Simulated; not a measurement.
# BAs: what the sphere radii change

How much do the results for BAs depend on the sphere radii?

Computed with an electronic-structure code (DFT, PBE, all-electron LAPW, scalar-relativistic, unless a step's input says otherwise).

2 further runs of the same task are left out: 2 that didn't finish. Runs told in other sessions of the task aren't counted.

**1. Starting point**

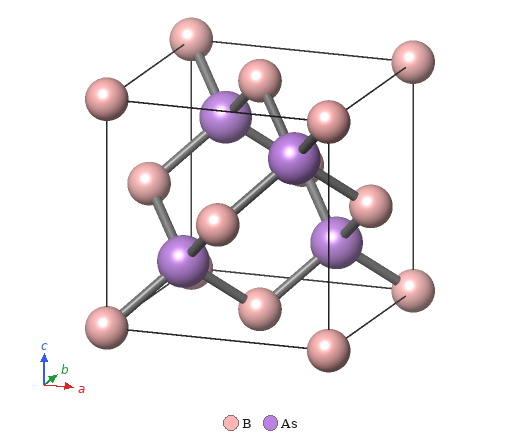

Start, viewed slightly off an axis; boron pink, arsenic purple. Atoms on the faces are drawn again on the opposite ones. The cell drawn here is the conventional one.

Coordinates:

```
B As
1.0
     0.00000    2.38850    2.38850
     2.38850    0.00000    2.38850
     2.38850    2.38850    0.00000
B As
1 1
Direct
  0.00000 0.00000 0.00000
  0.75000 0.75000 0.75000
```

The cell comes from a crystallographic database entry that wasn't checked; take it as a given geometry, which may be far from equilibrium.

Atoms are numbered in the order of the input: B1, As2.

**2. With all sphere radii typed as 0.745 Å**

The input, input.yaml:

```yaml
crystal:
  lattice:
    - [0.0, 2.3885, 2.3885]
    - [2.3885, 0.0, 2.3885]
    - [2.3885, 2.3885, 0.0]
  atoms:
    - { symbol: B, position: [0.0, 0.0, 0.0] }
    - { symbol: As, position: [0.75, 0.75, 0.75] }
kpoints:
  mp_grid: { grid: [15, 15, 15] }
scf:
  occupations: { method: fermi_dirac, width: 0.03 }
hamiltonian:
  xc: pbe
  pseudopotentials:
    kind: all_electron
    lapw: { basis_error: 0.00025, muffin_tin_radii: { B: 0.745, As: 0.745 } }
output:
  forces: true
  stress: true
  eigenvalues: true
```

Started as:

```bash
$ dft run input.yaml --threads 1 --pin off --max-ram 2048MiB --backend cpu --events-out ev --progress --plain --runs-dir out
```

The program printed, shortened:

```text
LAPW: plane waves up to 17.463 Å⁻¹, error target 2.5e-4 eV per atom; small_component_spin mean_spin; B in spheres of 0.745 Å, 5 of its electrons in bands, Dirac shells []; As in spheres of 0.745 Å, 31 of its electrons in bands, Dirac shells []
[...]
Pseudopotentials: kind: all_electron
Pseudopotential: B, LAPW, valence charge 5, Koelling and Harmon's equation, gaussian nucleus
Pseudopotential: As, LAPW, valence charge 31, Koelling and Harmon's equation, gaussian nucleus
Functional definition: PBE
[...]
Crystal: 2 atoms, lattice volume = 27.252 Å³
Basis set: ecut = 1161.9433020203235 eV, 2445 PW (Γ), exchange–correlation at level 2
Bands: 22, of which v1, the nominal top of the filled ones, is band 18 counted from 1 (17 counted from 0)
Symmetry: 24 space group operations
Space group: F-43m (ITA 216), of the structure as read, at distance tolerance 3.0e-5 Å
k-points: 120 of 3375 (time reversal used)
[...]
SCF iter   1: F=—  HF=-62200.787541 eV  |F-HF|=—  |Δ(HF+E_count)|=         —  Δρ=7.53e-2  dr2=2.02e0  ethr=5.61e-3  ⟨swp⟩=2.0  Hψ=16780  notcnv=0
[...]
the basis was enlarged: its passes take 169.3 KiB over the memory plan, 1 of 1 planned eigensolver slots
[...]
SCF iter   7: F=-62200.168613 eV  HF=-62200.168613 eV  |F-HF|=1.41e-8  |Δ(HF+E_count)|=   2.33e-6  Δρ=6.21e-6  dr2=1.05e-8  ethr=4.60e-9  ⟨swp⟩=3.0  Hψ=7565  notcnv=0
[...]
SCF converged after 7 iterations
Free energy (F): -62200.168613 eV
[...]
E sigma→0 (E₀):  -62200.168613 eV
Fermi energy:    12.307553 eV
[...]
--- Forces (eV/Å), atoms counted from 1 ---
  atom   1  B     -0.00000000    -0.00000000     0.00000000
  atom   2  As    -0.00000000     0.00000000    -0.00000000
[...]
--- Stress (GPa, compression-positive) ---
        2.731292       0.000000      -0.000000
        0.000000       2.731292       0.000000
       -0.000000       0.000000       2.731292
  P = ⅓ Tr σ = 2.7313 GPa (27.313 kbar)
--- Band table (eV; the first three rows and the last of 120) ---
  k-point 0: bands = ["-1469.4918", "-1286.2514", "-1286.2514", "-1286.2514", "-173.6635", "-162.0337", "-117.0372", "-117.0372", "-117.0372", "-24.1021", "-24.1021", "-24.1021", "-24.0801", "-24.0801", "-3.6739", "11.7241", "11.7241", "11.7241", "15.0084", "15.0084", "15.0084", "16.4088"]
[...]
```

It took 4.7 min on 1 thread of Arm Neoverse V1, shared host; peak memory 1.2 GiB.

This run gives: pressure 2.73 GPa; gap on the k mesh 1.19 eV (an odd mesh misses the zone boundary).

**3. With all sphere radii typed as 0.869 Å**

input.yaml, as its differences from that of step 2:

```diff
@@ -16,3 +16,3 @@
     kind: all_electron
-    lapw: { basis_error: 0.00025, muffin_tin_radii: { B: 0.745, As: 0.745 } }
+    lapw: { basis_error: 0.00025, muffin_tin_radii: { B: 0.869, As: 0.869 } }
 output:
```

Started as:

```bash
$ dft run input.yaml --threads 1 --pin off --max-ram 2048MiB --backend cpu --events-out ev --progress --plain --runs-dir out
```

The program printed, shortened:

```text
LAPW: plane waves up to 14.696 Å⁻¹, error target 2.5e-4 eV per atom; small_component_spin mean_spin; B in spheres of 0.869 Å, 5 of its electrons in bands, Dirac shells []; As in spheres of 0.869 Å, 23 of its electrons in bands, Dirac shells []
[...]
[... 2 set-up lines as earlier in the session ...]
Pseudopotential: As, LAPW, valence charge 23, Koelling and Harmon's equation, gaussian nucleus
[... 1 set-up line as earlier in the session ...]
[...]
Crystal: 2 atoms, lattice volume = 27.252 Å³
Basis set: ecut = 822.8130718568133 eV, 1459 PW (Γ), exchange–correlation at level 2
Bands: 18, of which v1, the nominal top of the filled ones, is band 14 counted from 1 (13 counted from 0)
[... 2 set-up lines as earlier in the session ...]
[...]
SCF iter   7: F=-62200.168622 eV  HF=-62200.168622 eV  |F-HF|=1.25e-8  |Δ(HF+E_count)|=   2.09e-6  Δρ=6.22e-6  dr2=1.07e-8  ethr=4.88e-9  ⟨swp⟩=3.0  Hψ=5991  notcnv=0
[...]
SCF converged after 7 iterations
Free energy (F): -62200.168622 eV
[...]
E sigma→0 (E₀):  -62200.168622 eV
Fermi energy:    12.307556 eV
[...]
--- Forces (eV/Å), atoms counted from 1 ---
  atom   1  B     -0.00000000    -0.00000000     0.00000000
  atom   2  As     0.00000000     0.00000000    -0.00000000
[...]
--- Stress (GPa, compression-positive) ---
        2.731260      -0.000000      -0.000000
       -0.000000       2.731260       0.000000
       -0.000000       0.000000       2.731260
  P = ⅓ Tr σ = 2.7313 GPa (27.313 kbar)
--- Band table (eV; the first three rows and the last of 120) ---
  k-point 0: bands = ["-173.6635", "-162.0338", "-117.0371", "-117.0371", "-117.0371", "-24.1020", "-24.1020", "-24.1020", "-24.0800", "-24.0800", "-3.6739", "11.7241", "11.7241", "11.7241", "15.0084", "15.0084", "15.0084", "16.4088"]
[...]
```

It took 2.3 min on 1 thread of Arm Neoverse V1, shared host; peak memory 0.76 GiB.

This run gives: pressure 2.73 GPa; gap on the k mesh 1.19 eV (an odd mesh misses the zone boundary).

**4. All runs together**

| sphere radius (Å) | energy from the first row (meV/atom) | pressure (GPa) | gap on the k mesh (eV) | SCF cycles, by the record's count | time |
| --- | --- | --- | --- | --- | --- |
| all sphere radii typed as 0.745 Å | 0.00 | 2.73 | 1.19 | 7 | 4.7 min |
| all sphere radii typed as 0.869 Å | 0.00 | 2.73 | 1.19 | 7 | 2.3 min |

Energies are those extrapolated to zero smearing.

**5. Summary of results**

| quantity | value |
| --- | --- |
| largest change of energy from «all sphere radii typed as 0.745 Å» (zero smearing) | 0.0 meV/atom (all sphere radii typed as 0.869 Å) |
| pressure, in all runs (LAPW) | 2.73 GPa |
| gap, in all runs (LAPW) | 1.19 eV |

In words: Across the runs the energy spans 0.0 meV/atom. A complete basis would give the same answer for any radius, so the spread shows part of the basis error. The pressure spans under 0.01 GPa (LAPW).

The gaps are Kohn-Sham values of a semilocal functional, not quasiparticle or optical gaps. Such gaps usually fall short of the measured ones.
